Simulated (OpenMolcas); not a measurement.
Multiconfigurational calculation for V⁴⁺

- system: V⁴⁺, among 6 point charges of −1.3 e at 1.97 Å, octahedron (Oh), whose field is part of the energies.
- method: state-averaged SS-CASPT2, IPEA shift 0.25, imaginary shift 0.1 hartree, closed shells 3s 3p correlated, active space 1 electron in the shell 3d, basis ANO-RCC-VDZP, DKH2 scalar Hamiltonian, spin-orbit coupling by RASSI with atomic mean-field integrals (OpenMolcas)

Input file:
```
&GATEWAY
Coord
1

V 0.0 0.0 0.0
Basis=ANO-RCC-VDZP
Group=XYZ
NoMove
AngMom=0.0 0.0 0.0
AMFI
XField
3 Angstrom 0
1.970000 0.000000 0.000000 -1.300000
0.000000 1.970000 0.000000 -1.300000
0.000000 0.000000 1.970000 -1.300000
&SEWARD
&RASSCF
FileOrb=start.orb
Symmetry=1
Spin=2
nActEl=1 0 0
Inactive=3 6
Ras2=5 0
CIRoot=5 5 1
SDav=5
CIMx=300
Iter=120 100
PrWF=0.3
OrbListing=Nothing
MaxOrb=0
>>> COPY $Project.JobIph JOB001
&RASSI
NrOfJobIphs=1 5
1 2 3 4 5
IphNames
JOB001
EJob
SpinOrbit
DIPRint=1.0
SOCoupling=1000.0
Subsets=2
Property=9
'ANGMOM' 1 'ANGMOM' 2 'ANGMOM' 3 'MLTPL  1' 1 'MLTPL  1' 2 'MLTPL  1' 3
'AMFI' 1 'AMFI' 2 'AMFI' 3
SOProperty=3
'ANGMOM' 1 'ANGMOM' 2 'ANGMOM' 3
>>> COPY JOB001 $Project.JobIph
&CASPT2
Multistate=5 1 2 3 4 5
NoMult
Frozen=2 3
IPEA=0.25
Imaginary=0.1
MaxIter=60
WThr=0.0 0.3 0.05
PrWF=0.5
NoMix
```

The file start.orb holds starting orbitals from an earlier step. A driver script formed the levels outside the program, from RASSI's spin-orbit matrix and the CASPT2 energies (for multi-state variants, the effective Hamiltonian), averaged over the components of each term or state. The log and the time are those of the CASPT2 step.

Command:
```bash
OMP_NUM_THREADS=1 MOLCAS_MEM=1689 MOLCAS_PROJECT=a pymolcas a.inp > a.log  # once for each step of the input, in one work folder
```

Log (extracts):
```
--- CASPT2 ---
Orbital specifications:
      -----------------------

      Symmetry species                           1   2
                                                ag  au
      Frozen orbitals                            2   3
      Inactive orbitals                          1   3
      Active orbitals                            5   0
      Secondary orbitals                         7  13
      Deleted orbitals                           0   0
      Number of basis functions                 15  19
Type of calculation                        SS-CASPT2
      Fock operator                              state-specific
      IPEA shift                                 0.25
      Real shift                                 0.00
      Imaginary shift                            0.10
      The input orbitals will be transformed to quasi-canonical
Reference energy:        -953.0729746076
      E2 (Non-variational):      -0.1933895282
      Shift correction:          -0.0000666881
      E2 (Variational):          -0.1934562163
      Total energy:            -953.2664308239
      Residual norm:              0.0000002553
      Reference weight:           0.96628
      Contributions to the CASPT2 correlation energy
      Active & Virtual Only:          0.0000000000
      One Inactive Excited:          -0.0365553693
      Two Inactive Excited:          -0.1568341590
Reference energy:        -953.0729746076
      E2 (Non-variational):      -0.1933904069
      Shift correction:          -0.0000666897
      E2 (Variational):          -0.1934570965
      Total energy:            -953.2664317041
      Residual norm:              0.0000002554
      Reference weight:           0.96628
      Contributions to the CASPT2 correlation energy
      Active & Virtual Only:          0.0000000000
      One Inactive Excited:          -0.0365562508
      Two Inactive Excited:          -0.1568341561
::    CASPT2 Root  1     Total energy:   -953.26643082
::    CASPT2 Root  2     Total energy:   -953.26643170
::    CASPT2 Root  3     Total energy:   -953.26645048
::    CASPT2 Root  4     Total energy:   -953.25340509
::    CASPT2 Root  5     Total energy:   -953.25331886
```

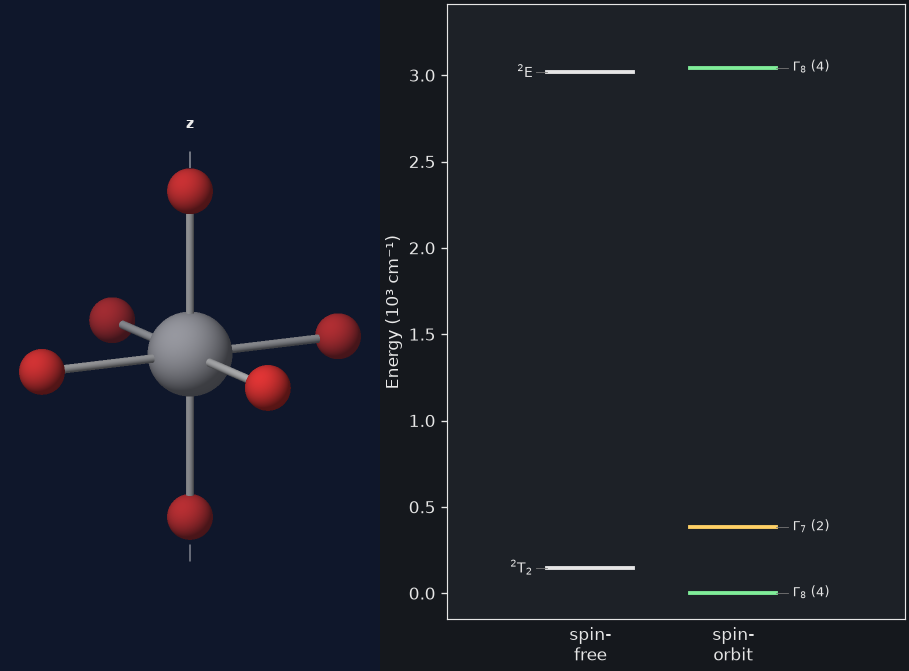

V⁴⁺ (3d) among 6 point charges of −1.3 e at 1.97 Å, arranged as: octahedron (Oh), with its levels. Labels give the representation in O, Td, D4 or D3 as the site allows (double group for half-integer spin) where it could be assigned and, in brackets, the degeneracy; spin-free states, where drawn, share the zero of the spin-orbit levels. The ground level is Γ₈, 4-fold degenerate, 100 % from states of spin multiplicity 2. The next level lies at 382 cm⁻¹ (Γ₇). The lowest spin-free state is ²T₂, from the free-ion D term; of the same spin there follows at 2,870 cm⁻¹ (²E) above it. A ligand-field fit to the spin-free states gives |10Dq| = 2,870 cm⁻¹.

Results in brief:

```
                                 quantity                      value
                                  outcome                  converged
      energy of the lowest spin-free term         −953.26644 hartree
    energy of the lowest spin-orbit level         −953.26710 hartree
                CASPT2 correlation energy            −0.1935 hartree
largest spread among components of a term                  18.9 cm⁻¹
                  lowest reference weight                      0.966
                                 hardware  1 CPU thread, shared host
```

Notes:

Limits: point charges lack covalency, field too small at true ligand charges.

Cost: the OpenMolcas run behind this took 0.32 s of wall time on one thread (processor not recorded).
